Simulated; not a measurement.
**CaHf: what a guessed cell relaxes into**

Aim: relax a trial structure of CaHf and see where it ends.

Method: DFT PBE, scalar-relativistic, plane waves, PAW.

## Step 1: The system as given

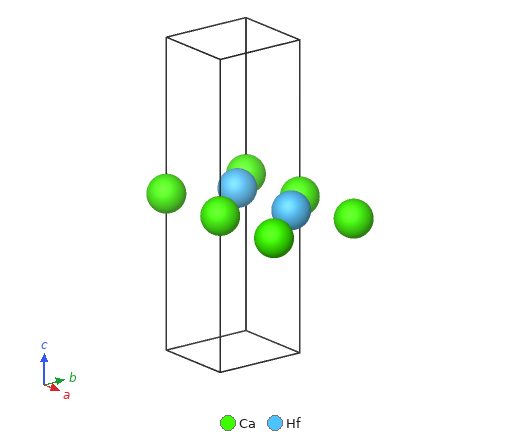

The starting structure, seen slightly off an axis (calcium green, hafnium blue). 2×1×1 cells are drawn. Atoms on the faces are drawn again on the opposite ones.

Structure file:

```cif
data_structure
_symmetry_space_group_name_H-M 'P-6m2'
_symmetry_Int_Tables_number 187
_cell_length_a 5.9072
_cell_length_b 5.9072
_cell_length_c 14.0000
_cell_angle_alpha 90.000
_cell_angle_beta 90.000
_cell_angle_gamma 120.000
_cell_volume 423.08
loop_
_atom_site_label
_atom_site_type_symbol
_atom_site_symmetry_multiplicity
_atom_site_Wyckoff_symbol
_atom_site_fract_x
_atom_site_fract_y
_atom_site_fract_z
_atom_site_occupancy
Ca1 Ca 1 b 0.00000 0.00000 0.50000 1
Hf1 Hf 1 d 0.33333 0.66667 0.50000 1
```

A structure generator made this guess: species swapped into a sheet modelled on a layer of CuSi, with Ca on the Cu sites and Hf on the Si sites. Its size is a rough estimate.

It is a sheet, periodic along a and b, with vacuum along c; volumes and pressures of the box carry no meaning, and space groups named for it are those of the box.

## Step 2: A first look at the guess

input.yaml

```yaml
crystal:
  lattice:
    - [5.90721878, 0.0, 0.0]
    - [-2.95361011, 5.11580189, 0.0]
    - [0.0, 0.0, 14.0]
  atoms:
    - { symbol: Ca, position: [0.0, 0.0, 0.5] }
    - { symbol: Hf, position: [0.33333333, 0.66666667, 0.5] }
  periodic: [true, true, false]
basis:
  ecutwfc: 420
kpoints:
  mp_grid: { grid: [3, 3, 1] }
hamiltonian:
  xc: pbe
scf:
  occupations: { method: gaussian, width: 0.1 }
  lower_state_search: "off"
output:
  forces: true
  stress: true
  eigenvalues: true
```

On the command line:

```sh
$ dft run input.yaml --threads 1 --pin off --max-ram 2048MiB --backend cpu --events-out ev --progress --plain --runs-dir out
```

The program printed (excerpt; [...] marks lines left out):

```text
[...]
SCF converged after 10 iterations
Free energy (F): -17531.625596 eV
[...]
E sigma→0 (E₀):  -17531.575300 eV
Entropy (-TS):   -0.100592 eV (-50.296 meV/atom)
Fermi energy:    -3.119077 eV
[...]
--- Forces (eV/Å), atoms counted from 1 ---
  atom   1  Ca    -0.00000000    -0.00000000     0.00000000
  atom   2  Hf     0.00000000     0.00000000     0.00000000
[...]
--- 2D stress c σ (N/m, compression-positive) ---
       -0.350898       0.000000       0.000000
        0.000000      -0.350898       0.000000
        0.000000       0.000000       0.000000
  P = ½ c Tr σ = -0.3509 N/m
--- Band table (eV) ---
  k-point 0: bands = ["-66.8091", "-45.3911", "-35.6331", "-35.2892", "-35.2892", "-26.4841", "-26.3356", "-26.3356", "-16.8712", "-16.8407", "-16.8407", "-16.7590", "-16.7590", "-16.6656", "-16.6652", "-6.4614", "-3.0220", "-3.0095", "-3.0095", "-2.8509", "-2.8509", "-2.7289"]
[...]
```

Run time: 5 s. Hardware: 1 thread of Arm Neoverse V2, shared host; peak memory 0.57 GiB.

From the probe: largest force 0.00 eV/Å, gap on this mesh none (metal). A cheap, loose relaxation comes first.

(Continued in part 2 of 3.)
